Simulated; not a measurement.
**CH7AsSi: one molecule under many settings**

How do the results and run time of CH7AsSi respond when the settings are drawn wide?

Program: an electronic-structure code, Gaussian basis. Level of theory: the settings change from run to run. These are calculated values, not measurements.

## 1. The molecule

The geometry comes from an earlier relaxation with PBE0-D4 in a triple-zeta def2 set; it is a stationary point, not always the lowest conformer.

SMILES `C[SiH2][AsH2]`, 10 atoms, charge 0, spin multiplicity 1.

Atoms are counted from 1 here; the program's logs count them from 0.

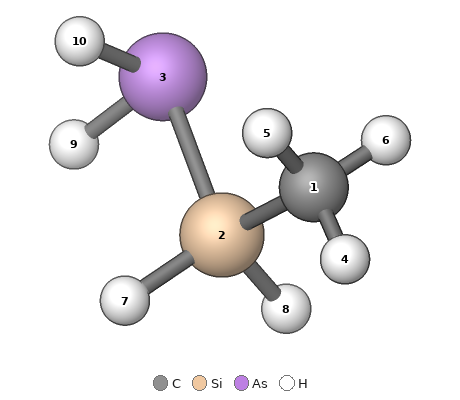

The structure; carbon grey, silicon light orange, arsenic purple, hydrogen white; atoms are numbered from 1 in the order of the file.

## 2. B2GP-PLYP/x2c-TZVPPall

Set apart from the defaults: unrestricted orbitals, a grid of angular degree 11, high accuracy.

in.yaml reads:

```yaml
crystal:
  periodic: [false, false, false]
  atoms:
    - {symbol: C, position_ang: [-0.981692, 0.667409, -0.980381]}
    - {symbol: Si, position_ang: [-0.188272, -0.649871, 0.087245]}
    - {symbol: As, position_ang: [1.209468, 0.381394, 1.697399]}
    - {symbol: H, position_ang: [-1.665828, 0.216240, -1.702932]}
    - {symbol: H, position_ang: [-0.223733, 1.226435, -1.533703]}
    - {symbol: H, position_ang: [-1.547382, 1.373705, -0.368840]}
    - {symbol: H, position_ang: [0.561027, -1.618966, -0.758060]}
    - {symbol: H, position_ang: [-1.229222, -1.404576, 0.838485]}
    - {symbol: H, position_ang: [1.871853, -0.938160, 2.067092]}
    - {symbol: H, position_ang: [2.276780, 0.695191, 0.656693]}
basis:
  gaussian: {orbitals: x2c-TZVPPall, final_grid: {core_spheres: 5, valence_spheres: 4, degree: 11}}
magnetization: {spin_polarized: true, initial_magnetization: 0}
hamiltonian: {xc: {name: B2GP-PLYP}}
accuracy: high
output: {forces: true}
```

Launch:

```sh
$ dft run in.yaml --threads 2 --pin off --events-out ev --progress --plain --max-ram 4352MiB
```

The program printed, shortened:

```text
Functional definition: B2GP-PLYP
  name "B2GP-PLYP"
  cite "Karton, Tarnopolsky, Lamère, Schatz & Martin, J. Phys. Chem. A 112, 12868 (2008) doi:10.1021/jp801805p"
  cite "Becke, Phys. Rev. A 38, 3098 (1988) doi:10.1103/PhysRevA.38.3098"
  cite "Lee, Yang & Parr, Phys. Rev. B 37, 785 (1988) doi:10.1103/PhysRevB.37.785"
[...]
3838 factors; integrals over basis functions are off by at most 1.9e-8 eV
[...]
mean field -70538.42515086 eV, -2592.2393116324 hartree, gradient 5.7e-8 eV, S^2 0.000000; 0 other end points of the search recorded, 0 dependent functions left out
15 core orbitals not correlated: weight in the atoms' cores, before any rotation towards them, 1.000 or more for the frozen orbitals, at most 0.000 for the correlated occupied ones
reference -70538.42519097 eV, -2592.2393131064 hartree; 15, 15 occupied and 189, 189 virtual orbitals, 3838 factors
second order -18.55672240 eV of doubles, -0.00000000 eV of singles
[...]
Total energy: -70545.10561104 eV, -2592.4848140155 hartree
Relativity: scalar
Atom 0 at    -0.981692     0.667409    -0.980381 Å, force    -0.045058     0.069512    -0.092759 eV/Å
Atom 1 at    -0.188272    -0.649871     0.087245 Å, force    -0.014536    -0.176407     0.013395 eV/Å
Atom 2 at     1.209468     0.381394     1.697399 Å, force     0.212602    -0.150021    -0.101587 eV/Å
Atom 3 at    -1.665828     0.216240    -1.702932 Å, force     0.102999     0.059460     0.114884 eV/Å
Atom 4 at    -0.223733     1.226435    -1.533703 Å, force    -0.115085    -0.072945     0.071421 eV/Å
Atom 5 at    -1.547382     1.373705    -0.368840 Å, force     0.061195    -0.086347    -0.101526 eV/Å
Atom 6 at     0.561027    -1.618966    -0.758060 Å, force    -0.112211     0.131497     0.106449 eV/Å
Atom 7 at    -1.229222    -1.404576     0.838485 Å, force     0.127300     0.100936    -0.098640 eV/Å
Atom 8 at     1.871853    -0.938160     2.067092 Å, force    -0.078129     0.153169    -0.058561 eV/Å
Atom 9 at     2.276780     0.695191     0.656693 Å, force    -0.139075    -0.028853     0.146924 eV/Å
Dipole moment:    -0.087968     0.039760    -0.174155 e Å
```

Run time: 72 s. Hardware: 2 threads of Arm Neoverse V2, shared host; peak memory 1.7 GiB.

Largest force 0.279 eV/Å, dipole 0.96 D, ⟨S²⟩ 0.000.

## 3. RPA/6-31G

This run has multiplicity 3, a grid of angular degree 11, the search for lower states set to light.

in.yaml, as its differences from that of step 2:

```diff
@@ -14,6 +14,6 @@
 basis:
-  gaussian: {orbitals: x2c-TZVPPall, final_grid: {core_spheres: 5, valence_spheres: 4, degree: 11}}
-magnetization: {spin_polarized: true, initial_magnetization: 0}
-hamiltonian: {xc: {name: B2GP-PLYP}}
-accuracy: high
-output: {forces: true}
+  gaussian: {orbitals: 6-31G, final_grid: {core_spheres: 5, valence_spheres: 4, degree: 11}}
+magnetization: {spin_polarized: true, initial_magnetization: 2}
+hamiltonian: {xc: {name: PBE}}
+correlation: {method: rpa}
+scf: {lower_state_search: light}
```

Launched as before.

The program printed, shortened:

```text
Functional definition: PBE
  name "PBE"
  cite "Perdew, Burke & Ernzerhof, Phys. Rev. Lett. 77, 3865 (1996) doi:10.1103/PhysRevLett.77.3865"
  parent pbe
[...]
741 factors; integrals over basis functions are off by at most 3.2e-4 eV
[...]
mean field -69838.22187889 eV, -2566.5073160024 hartree, gradient 9.2e-6 eV, S^2 2.002734; 7 other end points of the search recorded, 0 dependent functions left out
15 core orbitals not correlated: weight in the atoms' cores, before any rotation towards them, 1.000 or more for the frozen orbitals, at most 0.000 for the correlated occupied ones
reference -69781.02141207 eV, -2564.4052376185 hartree; 16, 14 occupied and 34, 36 virtual orbitals, 741 factors
Total energy: -69796.62388789 eV, -2564.9786180289 hartree
```

Wall time 3.8 s (2 threads of Arm Neoverse V2, shared host).

⟨S²⟩ 2.003.

## 4. PBEsol/aug-cc-pVTZ

Set apart from the defaults: charge +1, multiplicity 2, high accuracy, the search for lower states set to full.

in.yaml, as its differences from that of step 3:

```diff
@@ -14,6 +14,8 @@
 basis:
-  gaussian: {orbitals: 6-31G, final_grid: {core_spheres: 5, valence_spheres: 4, degree: 11}}
-magnetization: {spin_polarized: true, initial_magnetization: 2}
-hamiltonian: {xc: {name: PBE}}
-correlation: {method: rpa}
-scf: {lower_state_search: light}
+  gaussian: {orbitals: aug-cc-pVTZ}
+total_charge: 1
+magnetization: {spin_polarized: true, initial_magnetization: 1}
+hamiltonian: {xc: {name: PBEsol}}
+accuracy: high
+scf: {lower_state_search: full}
+output: {forces: true}
```

Launched as before.

The program printed, shortened:

```text
Functional definition: PBEsol
  name "PBEsol"
  cite "Perdew et al., Phys. Rev. Lett. 100, 136406 (2008) doi:10.1103/PhysRevLett.100.136406"
  cite "Perdew, Burke & Ernzerhof, Phys. Rev. Lett. 77, 3865 (1996) doi:10.1103/PhysRevLett.77.3865"
  parent pbesol
[...]
4808 factors; integrals over basis functions are off by at most 4.1e-9 eV
[...]
mean field -69785.58292326 eV, -2564.5728700628 hartree, gradient 4.4e-8 eV, S^2 0.752874; 10 other end points of the search recorded, 0 dependent functions left out
[...]
reference -69785.58293048 eV, -2564.5728703283 hartree; 30, 29 occupied and 286, 287 virtual orbitals, 4808 factors
Total energy: -69785.58293048 eV, -2564.5728703283 hartree
Atom 0 at    -0.981692     0.667409    -0.980381 Å, force     0.744098     0.026614     0.635317 eV/Å
Atom 1 at    -0.188272    -0.649871     0.087245 Å, force    -2.667068     0.311375    -1.005292 eV/Å
Atom 2 at     1.209468     0.381394     1.697399 Å, force     0.598234    -0.788535    -0.691669 eV/Å
Atom 3 at    -1.665828     0.216240    -1.702932 Å, force    -0.241055    -0.340519    -0.210540 eV/Å
Atom 4 at    -0.223733     1.226435    -1.533703 Å, force     0.164958     0.163823    -0.240093 eV/Å
Atom 5 at    -1.547382     1.373705    -0.368840 Å, force    -0.259934     0.173150     0.131709 eV/Å
Atom 6 at     0.561027    -1.618966    -0.758060 Å, force     0.984021    -0.135475     0.168210 eV/Å
Atom 7 at    -1.229222    -1.404576     0.838485 Å, force     0.102080    -0.021205     0.338278 eV/Å
Atom 8 at     1.871853    -0.938160     2.067092 Å, force     0.241447     0.111265     0.578167 eV/Å
Atom 9 at     2.276780     0.695191     0.656693 Å, force     0.333221     0.499507     0.295914 eV/Å
Dipole moment:     0.083524    -0.035801    -0.093414 e Å
```

Wall time 1.9 min (2 threads of Arm Neoverse V2, shared host); peak memory 3.1 GiB.

Largest force 2.867 eV/Å, ⟨S²⟩ 0.753.

## 5. r2SCAN/def2-mTZVPP

Options: charge +1, multiplicity 2, D3(BJ) dispersion, relativity set to scalar, high accuracy, the search for lower states set to off.

in.yaml, as its differences from that of step 4:

```diff
@@ -14,8 +14,8 @@
 basis:
-  gaussian: {orbitals: aug-cc-pVTZ}
+  gaussian: {orbitals: def2-mTZVPP}
 total_charge: 1
 magnetization: {spin_polarized: true, initial_magnetization: 1}
-hamiltonian: {xc: {name: PBEsol}}
+hamiltonian: {xc: {name: r2SCAN}, dispersion: d3bj, pseudopotentials: {relativity: scalar}}
 accuracy: high
-scf: {lower_state_search: full}
+scf: {lower_state_search: off}
 output: {forces: true}
```

The command is unchanged.

The program printed, shortened:

```text
Warning: the engine holds no damping parameters fitted to this dispersion correction and functional, so the run takes those fitted to r2scan beside the three-body term, which d3bj leaves out (hamiltonian.dispersion, under Limitations)
Functional definition: r2SCAN
  name "r2SCAN"
  cite "Furness, Kaplan, Ning, Perdew & Sun, J. Phys. Chem. Lett. 11, 8208 (2020) doi:10.1021/acs.jpclett.0c02405"
  cite "Furness, Kaplan, Ning, Perdew & Sun, J. Phys. Chem. Lett. 11, 9248 (2020) doi:10.1021/acs.jpclett.0c03077"
  parent r2scan
[...]
2448 factors; integrals over basis functions are off by at most 1.0e-8 eV
[...]
mean field -70404.41444131 eV, -2587.3145088922 hartree, gradient 2.5e-8 eV, S^2 0.755482; 0 other end points of the search recorded, 0 dependent functions left out
[...]
reference -70404.41444396 eV, -2587.3145089896 hartree; 30, 29 occupied and 87, 88 virtual orbitals, 2448 factors
Total energy: -70404.47429780 eV, -2587.3167085773 hartree
Relativity: scalar
Atom 0 at    -0.981692     0.667409    -0.980381 Å, force     0.686024     0.258058     0.602337 eV/Å
Atom 1 at    -0.188272    -0.649871     0.087245 Å, force    -2.911643    -0.221755    -1.326750 eV/Å
Atom 2 at     1.209468     0.381394     1.697399 Å, force     1.063042    -1.024700    -0.854311 eV/Å
Atom 3 at    -1.665828     0.216240    -1.702932 Å, force    -0.044161    -0.259709    -0.019522 eV/Å
Atom 4 at    -0.223733     1.226435    -1.533703 Å, force    -0.050020     0.049862    -0.116936 eV/Å
Atom 5 at    -1.547382     1.373705    -0.368840 Å, force    -0.104138     0.017635    -0.049152 eV/Å
Atom 6 at     0.561027    -1.618966    -0.758060 Å, force     0.826012     0.130118     0.436475 eV/Å
Atom 7 at    -1.229222    -1.404576     0.838485 Å, force     0.350832     0.154634     0.236079 eV/Å
Atom 8 at     1.871853    -0.938160     2.067092 Å, force     0.096547     0.454669     0.511704 eV/Å
Atom 9 at     2.276780     0.695191     0.656693 Å, force     0.087505     0.441186     0.580077 eV/Å
Dipole moment:     0.105503    -0.031348    -0.057990 e Å
Checks for a lower state left out: stability, starts, cluster_reference, orbital_swaps, neighbouring_geometries, increment
```

Run time: 14 s. Hardware: 2 threads of Arm Neoverse V2, shared host.

Largest force 3.207 eV/Å, ⟨S²⟩ 0.755.

## 6. PBE0-DH/pcseg-2

Options: coordinates scaled by 1.05, finite nuclei.

in.yaml reads:

```yaml
crystal:
  periodic: [false, false, false]
  atoms:
    - {symbol: C, position_ang: [-1.030777, 0.700779, -1.029400]}
    - {symbol: Si, position_ang: [-0.197685, -0.682365, 0.091607]}
    - {symbol: As, position_ang: [1.269941, 0.400464, 1.782269]}
    - {symbol: H, position_ang: [-1.749120, 0.227052, -1.788078]}
    - {symbol: H, position_ang: [-0.234919, 1.287756, -1.610388]}
    - {symbol: H, position_ang: [-1.624751, 1.442390, -0.387282]}
    - {symbol: H, position_ang: [0.589079, -1.699915, -0.795963]}
    - {symbol: H, position_ang: [-1.290683, -1.474805, 0.880410]}
    - {symbol: H, position_ang: [1.965445, -0.985068, 2.170447]}
    - {symbol: H, position_ang: [2.390619, 0.729951, 0.689527]}
basis:
  gaussian: {orbitals: pcseg-2, nuclear_model: gaussian}
hamiltonian: {xc: {name: PBE0-DH}}
output: {forces: true}
```

Same command.

The program printed, shortened:

```text
Functional definition: PBE0-DH
  name "PBE0-DH"
  cite "Brémond & Adamo, J. Chem. Phys. 135, 024106 (2011) doi:10.1063/1.3604569"
  cite "Perdew, Burke & Ernzerhof, Phys. Rev. Lett. 77, 3865 (1996) doi:10.1103/PhysRevLett.77.3865"
[...]
1215 factors; integrals over basis functions are off by at most 9.7e-4 eV
[...]
mean field -69853.61419267 eV, -2567.0729731004 hartree, gradient 7.9e-6 eV, S^2 0.000000; 0 other end points of the search recorded, 0 dependent functions left out
15 core orbitals not correlated: weight in the atoms' cores, before any rotation towards them, 1.000 or more for the frozen orbitals, at most 0.000 for the correlated occupied ones
reference -69853.61422129 eV, -2567.0729741520 hartree; 15, 15 occupied and 175, 175 virtual orbitals, 1215 factors
second order -17.64745443 eV of doubles, -0.00000000 eV of singles
[...]
Total energy: -69855.82015309 eV, -2567.1540406506 hartree
Atom 0 at    -1.030777     0.700779    -1.029400 Å, force    -0.133853     0.238047    -0.188567 eV/Å
Atom 1 at    -0.197685    -0.682365     0.091607 Å, force    -0.244129     0.084207    -0.230561 eV/Å
Atom 2 at     1.269941     0.400464     1.782269 Å, force     0.793975    -1.277796    -1.286205 eV/Å
Atom 3 at    -1.749120     0.227052    -1.788078 Å, force     1.104672     0.697840     1.173697 eV/Å
Atom 4 at    -0.234919     1.287756    -1.610388 Å, force    -1.201991    -0.919272     0.905792 eV/Å
Atom 5 at    -1.624751     1.442390    -0.387282 Å, force     0.919633    -1.155959    -0.963045 eV/Å
Atom 6 at     0.589079    -1.699915    -0.795963 Å, force    -0.641804     0.857221     0.725879 eV/Å
Atom 7 at    -1.290683    -1.474805     0.880410 Å, force     0.888941     0.666779    -0.652107 eV/Å
Atom 8 at     1.965445    -0.985068     2.170447 Å, force    -0.569648     1.115206    -0.362589 eV/Å
Atom 9 at     2.390619     0.729951     0.689527 Å, force    -0.915797    -0.306274     0.877706 eV/Å
Dipole moment:    -0.077121     0.032059    -0.163290 e Å
```

Wall time 14 s (2 threads of Arm Neoverse V2, shared host); peak memory 0.63 GiB.

Largest force 1.979 eV/Å, dipole 0.88 D.

(Part 1 of 2 ends here.)
